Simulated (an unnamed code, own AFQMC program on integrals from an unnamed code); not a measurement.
**TiC (singlet): AFQMC on the coupled-cluster ladder at distance Ti1–C2 = 2.496 Å, def2-SVP**

How near does AFQMC come to the top of the ladder for TiC (singlet)?

Program: unnamed code, Gaussian basis, and an in-house AFQMC program on its integrals; all values are calculated. Level of theory: def2-SVP, frozen cores. These are calculated values, not measurements.

To be run: PBE (unrestricted); r2SCAN (unrestricted); PBE0 (unrestricted); B3LYP (unrestricted); wB97M-V (unrestricted); B2PLYP (unrestricted); CCSD(T) on RHF; CCSDT(Q) on RHF; UHF; CCSD(T) on UHF; CCSDT(Q) on UHF; Phaseless AFQMC, CISD trial on UHF.

9 further runs of the same task are left out: 9 that didn't finish.

## (1) What is computed

The geometry derives from a PBE0/def2-TZVP stationary point (not a proven minimum). One bond is set to the value named and the two fragments are kept rigid.

2 atoms, charge 0, spin multiplicity 1.

Atoms are counted from 1 here; the program's logs count them from 0.

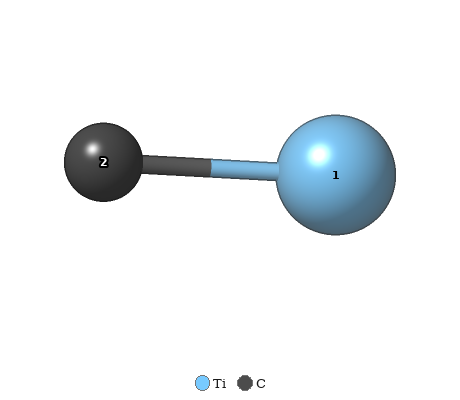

The structure; titanium blue, carbon dark grey; atoms are numbered from 1 in the order of the file.

## (2) PBE (unrestricted)

Contents of in.yaml:

```yaml
crystal:
  periodic: [false, false, false]
  atoms:
    - {symbol: Ti, position_ang: [0.000000, 0.000000, 0.000000]}
    - {symbol: C, position_ang: [0.000000, 0.000000, 2.496000]}
basis:
  gaussian: {orbitals: def2-SVP}
magnetization: {spin_polarized: true, initial_magnetization: 0}
hamiltonian: {xc: {name: PBE}}
output: {orbitals: {seedname: orbitals}}
```

Command:

```bash
$ dft run in.yaml --threads 1 --pin off --events-out ev --progress --plain --max-ram 1382MiB
```

Output, cut to the lines that bear on the results:

```text
Functional definition: PBE
  name "PBE"
  cite "Perdew, Burke & Ernzerhof, Phys. Rev. Lett. 77, 3865 (1996) doi:10.1103/PhysRevLett.77.3865"
  parent pbe
[...]
538 factors; their error is unknown
[...]
mean field -24132.20925882 eV, -886.8423328626 hartree, gradient 1.2e-6 eV, S^2 2.371356; 26 other end points of the search recorded, 0 dependent functions left out
reference -24132.20930882 eV, -886.8423347001 hartree; 14, 14 occupied and 31, 31 virtual orbitals, 538 factors
Total energy: -24132.20930882 eV, -886.8423347001 hartree
```

Run time: 30 s. Hardware: 1 thread of Intel Xeon 6975P-C (Granite Rapids), shared host.

From the report: ⟨S²⟩ of the determinant 2.371 (pure singlet: 0.00). The determinant is far from a pure spin state, so its energy mixes those of several spin states (harmless only where they are near-degenerate, as at dissociation).

## (3) r2SCAN (unrestricted)

in.yaml, as its differences from that of step 2:

```diff
@@ -8,3 +8,2 @@
 magnetization: {spin_polarized: true, initial_magnetization: 0}
-hamiltonian: {xc: {name: PBE}}
-output: {orbitals: {seedname: orbitals}}
+hamiltonian: {xc: {name: r2SCAN}}
```

The command is unchanged.

Output, cut to the lines that bear on the results:

```text
Functional definition: r2SCAN
  name "r2SCAN"
  cite "Furness, Kaplan, Ning, Perdew & Sun, J. Phys. Chem. Lett. 11, 8208 (2020) doi:10.1021/acs.jpclett.0c02405"
  cite "Furness, Kaplan, Ning, Perdew & Sun, J. Phys. Chem. Lett. 11, 9248 (2020) doi:10.1021/acs.jpclett.0c03077"
  parent r2scan
[...]
538 factors; their error is unknown
[...]
mean field -24138.61582736 eV, -887.0777699140 hartree, gradient 2.3e-6 eV, S^2 2.828971; 26 other end points of the search recorded, 0 dependent functions left out
reference -24138.61584739 eV, -887.0777706502 hartree; 14, 14 occupied and 31, 31 virtual orbitals, 538 factors
Total energy: -24138.61584739 eV, -887.0777706502 hartree
```

Wall time 39 s (1 thread of Intel Xeon 6975P-C (Granite Rapids), shared host).

From the report: ⟨S²⟩ of the determinant 2.829 (pure singlet: 0.00). The determinant is far from a pure spin state, so its energy mixes those of several spin states (harmless only where they are near-degenerate, as at dissociation).

## (4) PBE0 (unrestricted)

in.yaml, as its differences from that of step 3:

```diff
@@ -8,2 +8,3 @@
 magnetization: {spin_polarized: true, initial_magnetization: 0}
-hamiltonian: {xc: {name: r2SCAN}}
+hamiltonian: {xc: {name: PBE0}}
+output: {orbitals: {seedname: orbitals}}
```

Same command.

Output, cut to the lines that bear on the results:

```text
Functional definition: PBE0
  name "PBE0"
  cite "Adamo & Barone, J. Chem. Phys. 110, 6158 (1999) doi:10.1063/1.478522"
  cite "Perdew, Burke & Ernzerhof, Phys. Rev. Lett. 77, 3865 (1996) doi:10.1103/PhysRevLett.77.3865"
  parent pbe
[...]
494 factors; integrals over basis functions are off by at most 5.3e-4 eV
[...]
mean field -24133.20944381 eV, -886.8790889832 hartree, gradient 6.5e-6 eV, S^2 2.796722; 19 other end points of the search recorded, 0 dependent functions left out
reference -24133.20948028 eV, -886.8790903234 hartree; 14, 14 occupied and 31, 31 virtual orbitals, 494 factors
Total energy: -24133.20948028 eV, -886.8790903234 hartree
```

Run time: 18 s. Hardware: 1 thread of Intel Xeon 6975P-C (Granite Rapids), shared host.

From the report: ⟨S²⟩ of the determinant 2.797 (pure singlet: 0.00). The determinant is far from a pure spin state, so its energy mixes those of several spin states (harmless only where they are near-degenerate, as at dissociation).

## (5) B3LYP (unrestricted)

in.yaml, as its differences from that of step 4:

```diff
@@ -8,3 +8,2 @@
 magnetization: {spin_polarized: true, initial_magnetization: 0}
-hamiltonian: {xc: {name: PBE0}}
-output: {orbitals: {seedname: orbitals}}
+hamiltonian: {xc: {name: B3LYP}}
```

Same command.

Output, cut to the lines that bear on the results:

```text
Functional definition: B3LYP
  name "B3LYP"
  cite "Stephens, Devlin, Chabalowski & Frisch, J. Phys. Chem. 98, 11623 (1994) doi:10.1021/j100096a001"
  cite "Becke, Phys. Rev. A 38, 3098 (1988) doi:10.1103/PhysRevA.38.3098"
  cite "Lee, Yang & Parr, Phys. Rev. B 37, 785 (1988) doi:10.1103/PhysRevB.37.785"
  cite "Vosko, Wilk & Nusair, Can. J. Phys. 58, 1200 (1980) doi:10.1139/p80-159"
[...]
494 factors; integrals over basis functions are off by at most 5.3e-4 eV
[...]
mean field -24140.41293221 eV, -887.1438122992 hartree, gradient 8.5e-6 eV, S^2 2.712954; 17 other end points of the search recorded, 0 dependent functions left out
reference -24140.41313554 eV, -887.1438197713 hartree; 14, 14 occupied and 31, 31 virtual orbitals, 494 factors
Total energy: -24140.41313554 eV, -887.1438197713 hartree
```

It took 18 s on 1 thread of Intel Xeon 6975P-C (Granite Rapids), shared host.

From the report: ⟨S²⟩ of the determinant 2.713 (pure singlet: 0.00). The determinant is far from a pure spin state, so its energy mixes those of several spin states (harmless only where they are near-degenerate, as at dissociation).

## (6) wB97M-V (unrestricted)

in.yaml, as its differences from that of step 5:

```diff
@@ -8,2 +8,3 @@
 magnetization: {spin_polarized: true, initial_magnetization: 0}
-hamiltonian: {xc: {name: B3LYP}}
+hamiltonian: {xc: {name: wB97M-V}}
+output: {orbitals: {seedname: orbitals}}
```

Same command.

Output, cut to the lines that bear on the results:

```text
Functional definition: wB97M-V
  name "wB97M-V"
  cite "Mardirossian & Head-Gordon, J. Chem. Phys. 144, 214110 (2016) doi:10.1063/1.4952647"
  cite "Becke, J. Chem. Phys. 107, 8554 (1997) doi:10.1063/1.475007"
  cite "Vydrov & Van Voorhis, J. Chem. Phys. 133, 244103 (2010) doi:10.1063/1.3521275"
  # Of w^i u^j: cxij and so on, Table III.
[...]
  gx(w, u) = 1 - cx + cx01*u + cx10*w
  gss(w, u) = css00 + css04*u^4 + css10*w + css20*w^2 + css43*w^4*u^3
  gos(w, u) = cos00 + cos10*w + (cos20 + cos21*u)*w^2 + (cos60 + cos61*u)*w^6
[...]
      + integral(e_c_pw_mod_opposite_spin*gos(b97_w_opposite, b97_u_opposite)) + vv10(b, c)
494 factors; integrals over basis functions are off by at most 5.3e-4 eV
96 factors; integrals over basis functions are off by at most 3.1e-4 eV
[...]
mean field -24137.99097566 eV, -887.0548070375 hartree, gradient 5.4e-6 eV, S^2 2.800974; 11 other end points of the search recorded, 0 dependent functions left out
reference -24137.99102602 eV, -887.0548088881 hartree; 14, 14 occupied and 31, 31 virtual orbitals, 494 factors
Total energy: -24137.99102602 eV, -887.0548088881 hartree
```

It took 46 s on 1 thread of Intel Xeon 6975P-C (Granite Rapids), shared host; peak memory 0.26 GiB.

From the report: ⟨S²⟩ of the determinant 2.801 (pure singlet: 0.00). The determinant is far from a pure spin state, so its energy mixes those of several spin states (harmless only where they are near-degenerate, as at dissociation).

## (7) B2PLYP (unrestricted)

in.yaml, as its differences from that of step 6:

```diff
@@ -8,3 +8,3 @@
 magnetization: {spin_polarized: true, initial_magnetization: 0}
-hamiltonian: {xc: {name: wB97M-V}}
-output: {orbitals: {seedname: orbitals}}
+hamiltonian: {xc: {name: B2PLYP}}
+correlation: {electrons: outside_noble_gas}
```

The command is unchanged.

Output, cut to the lines that bear on the results:

```text
Functional definition: B2PLYP
  name "B2PLYP"
  cite "Grimme, J. Chem. Phys. 124, 034108 (2006) doi:10.1063/1.2148954"
  cite "Becke, Phys. Rev. A 38, 3098 (1988) doi:10.1103/PhysRevA.38.3098"
  cite "Lee, Yang & Parr, Phys. Rev. B 37, 785 (1988) doi:10.1103/PhysRevB.37.785"
[...]
494 factors; integrals over basis functions are off by at most 5.3e-4 eV
[...]
mean field -24131.16333411 eV, -886.8038958387 hartree, gradient 2.8e-6 eV, S^2 2.828621; 20 other end points of the search recorded, 0 dependent functions left out
10 core orbitals not correlated: weight in the atoms' cores, before any rotation towards them, 1.000 or more for the frozen orbitals, at most 0.000 for the correlated occupied ones
reference -24131.16346266 eV, -886.8039005626 hartree; 4, 4 occupied and 31, 31 virtual orbitals, 494 factors
second order -2.98782273 eV of doubles, -0.00000000 eV of singles
Total energy: -24131.97017479 eV, -886.8335466868 hartree
```

Wall time 36 s (1 thread of Intel Xeon 6975P-C (Granite Rapids), shared host).

From the report: ⟨S²⟩ of the determinant 2.829 (pure singlet: 0.00). The determinant is far from a pure spin state, so its energy mixes those of several spin states (harmless only where they are near-degenerate, as at dissociation).

## (8) CCSD(T) on RHF

Contents of in.yaml:

```yaml
crystal:
  periodic: [false, false, false]
  atoms:
    - {symbol: Ti, position_ang: [0.000000, 0.000000, 0.000000]}
    - {symbol: C, position_ang: [0.000000, 0.000000, 2.496000]}
basis:
  gaussian: {orbitals: def2-SVP}
magnetization: {spin_polarized: false}
correlation: {method: ccsd_t, electrons: outside_noble_gas, hamiltonian_folder: ham}
```

The command is unchanged.

Output, cut to the lines that bear on the results:

```text
Functional definition: HF
  name "HF"
  cite "Fock, Z. Phys. 61, 126 (1930) doi:10.1007/BF01340294"
  parent pbe
[...]
494 factors; integrals over basis functions are off by at most 5.3e-4 eV
[...]
mean field -24103.05945645 eV, -885.7710973840 hartree, gradient 1.8e-6 eV, S^2 0.000000; 37 other end points of the search recorded, 0 dependent functions left out; unrestricted orbitals would lower it
[...]
determinant -24103.05945645 eV, -885.7710973840 hartree, with singles and doubles -24108.58221697 eV, -885.9740550898 hartree
determinant -24103.04838084 eV, -885.7706903629 hartree, with singles and doubles -24108.54938736 eV, -885.9728486238 hartree
determinant -24102.99890256 eV, -885.7688720695 hartree, with singles and doubles -24108.44339457 eV, -885.9689534608 hartree
determinant -24102.97248904 eV, -885.7679013908 hartree, with singles and doubles -24108.40565409 eV, -885.9675665236 hartree
[...]
determinant -24101.56230295 eV, -885.7160780079 hartree, with singles and doubles -24108.99897712 eV, -885.9893707427 hartree
determinant -24101.56230295 eV, -885.7160780079 hartree, with singles and doubles -24109.78462985 eV, -886.0182429479 hartree
unrestricted determinant -24109.27679645 eV, -885.9995804149 hartree, S^2 2.9291
10 core orbitals not correlated: weight in the atoms' cores, before any rotation towards them, 1.000 or more for the frozen orbitals, at most 0.000 for the correlated occupied ones
reference -24103.05945645 eV, -885.7710973840 hartree; 4, 4 occupied and 31, 31 virtual orbitals, 494 factors
second order -3.78835058 eV of doubles, -0.00000000 eV of singles
cycle   1  -4.38079015 eV  change   -5.9e-1 eV  update   1.6e-1
[...]
cycle  88  -6.58255446 eV  change   -2.7e-6 eV  update   4.7e-6
perturbative correction -2.58455412 eV, -0.0949806121 hartree
WARN: the results are in doubt because among natural orbitals the method converges to other amplitudes
Total energy: -24112.22656503 eV, -886.1079824107 hartree
In doubt: among natural orbitals the method converges to other amplitudes
```

Wall time 24 s (1 thread of Intel Xeon 6975P-C (Granite Rapids), shared host).

From the report: correlation -9.1671 eV; T1 0.284; largest double amplitude 0.34. Mind the lines of doubt at the end of the log.

This run also writes the integrals to the folder ham.

(Part 1 of 2 ends here.)
